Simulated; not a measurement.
**C3H9HoS3: single-point calculation**

- system: C3H9HoS3 (Ho(SMe)3), multiplicity 5
- method: UKS PBE0-D4/def2-SVP

The geometry comes from this level: PBE-D4/def2-SVP.

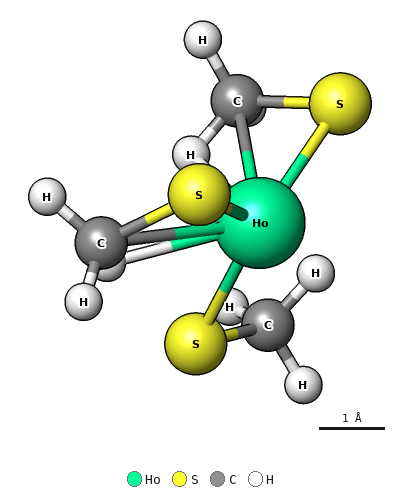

**Figure 1.** The structure as given in the input (ball-and-stick view, seen at a tilt). Sticks mark near contacts.

### Input
```yaml
crystal:
  periodic: [false, false, false]
  atoms:
    - {symbol: Ho, position_ang: [0.252909, 0.986482, 0.763353]}
    - {symbol: S, position_ang: [2.696893, 0.265674, 0.613728]}
    - {symbol: C, position_ang: [1.997906, -0.645475, -0.823057]}
    - {symbol: H, position_ang: [0.868736, -0.614134, -0.908833]}
    - {symbol: H, position_ang: [2.224048, -1.727854, -0.750995]}
    - {symbol: H, position_ang: [2.403007, -0.253524, -1.776288]}
    - {symbol: S, position_ang: [-0.411786, 3.310082, -0.006193]}
    - {symbol: C, position_ang: [-1.742797, 2.409869, -0.903014]}
    - {symbol: H, position_ang: [-1.715755, 1.291236, -0.770962]}
    - {symbol: H, position_ang: [-1.665103, 2.597464, -1.991886]}
    - {symbol: H, position_ang: [-2.741968, 2.731207, -0.550241]}
    - {symbol: S, position_ang: [-1.515403, -0.867173, 0.862725]}
    - {symbol: C, position_ang: [-0.344261, -2.159112, 1.464101]}
    - {symbol: H, position_ang: [0.684531, -1.767730, 1.639579]}
    - {symbol: H, position_ang: [-0.274235, -2.976805, 0.719949]}
    - {symbol: H, position_ang: [-0.716721, -2.580196, 2.418043]}
basis:
  gaussian: {orbitals: def2-SVP, initial_orbitals: start.molden}
magnetization: {spin_polarized: true, initial_magnetization: 4}
hamiltonian: {xc: pbe0, dispersion: d4}
output: {orbitals: {seedname: orbitals}}
```

Command:
```bash
dft run in.yaml --threads 4 --pin off --events-out ev --progress --plain --max-ram 6963MiB
```

### What the program printed
```
Functional definition: PBE0
  name "PBE0"
  cite "Adamo & Barone, J. Chem. Phys. 110, 6158 (1999) doi:10.1063/1.478522"
  cite "Perdew, Burke & Ernzerhof, Phys. Rev. Lett. 77, 3865 (1996) doi:10.1103/PhysRevLett.77.3865"
  parent pbe
  parameter a = 0.25
  parameter kappa = 0.804
  parameter beta = 0.06672455060314922
  exchange = (1 - a)*pbe_x(kappa = kappa, mu = beta*pi^2/3) + a*exact_x
  correlation = pbe_c(beta = beta)
basis functions trapped inside cores are left out: 1
1955 factors; integrals over basis functions are off by at most 1.3e-3 eV
mean field evaluation 1: about -61542.3761 eV, gradient 8.9e0 eV
mean field evaluation 2: about -61543.0521 eV, gradient 3.2e0 eV
mean field evaluation 4: about -61543.1470 eV, gradient 1.0e-1 eV
mean field evaluation 8: about -61543.2428 eV, gradient 1.0e-2 eV
mean field evaluation 16: about -61543.2428 eV, gradient 2.5e-4 eV
mean field evaluation 32: about -61542.9933 eV, gradient 1.1e0 eV
mean field evaluation 64: about -61543.2415 eV, gradient 5.2e-2 eV
mean field -61543.24282323 eV, -2261.6724582455 hartree, gradient 4.2e-6 eV, S^2 6.005746; 7 other end points of the search recorded, 0 dependent functions left out
reference -61543.24288259 eV, -2261.6724604271 hartree; 59, 55 occupied and 159, 163 virtual orbitals, 1955 factors
Total energy: -61543.64816477 eV, -2261.6873542724 hartree
```

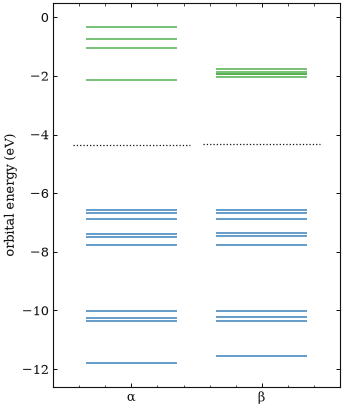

**Figure 2.** Orbital energies near the frontier for α and β spins; the dotted line parts filled from empty levels, and levels within 0.02 eV of each other stand side by side. α: highest filled −6.56 eV, lowest empty −2.15 eV, 4.41 eV apart; β: highest filled −6.59 eV, lowest empty −2.04 eV, 4.55 eV apart.

### Key numbers

| quantity | value |
| --- | --- |
| outcome | converged |
| total energy | −61543.6482 eV |
| mean-field energy | −61543.2429 eV |
| dispersion energy | −0.4053 eV |
| ⟨S²⟩ | 6.006 |
| SCF solution under orbital rotations | stable |
| HOMO (either spin) | −6.56 eV |
| LUMO (either spin) | −2.15 eV |
| hardware | 4 threads of Intel Xeon @ 2.50GHz, 180 GiB of memory available, shared host |
| wall time | 5.8 min (CPU time 21 min) |
| peak memory | 1.7 GiB |
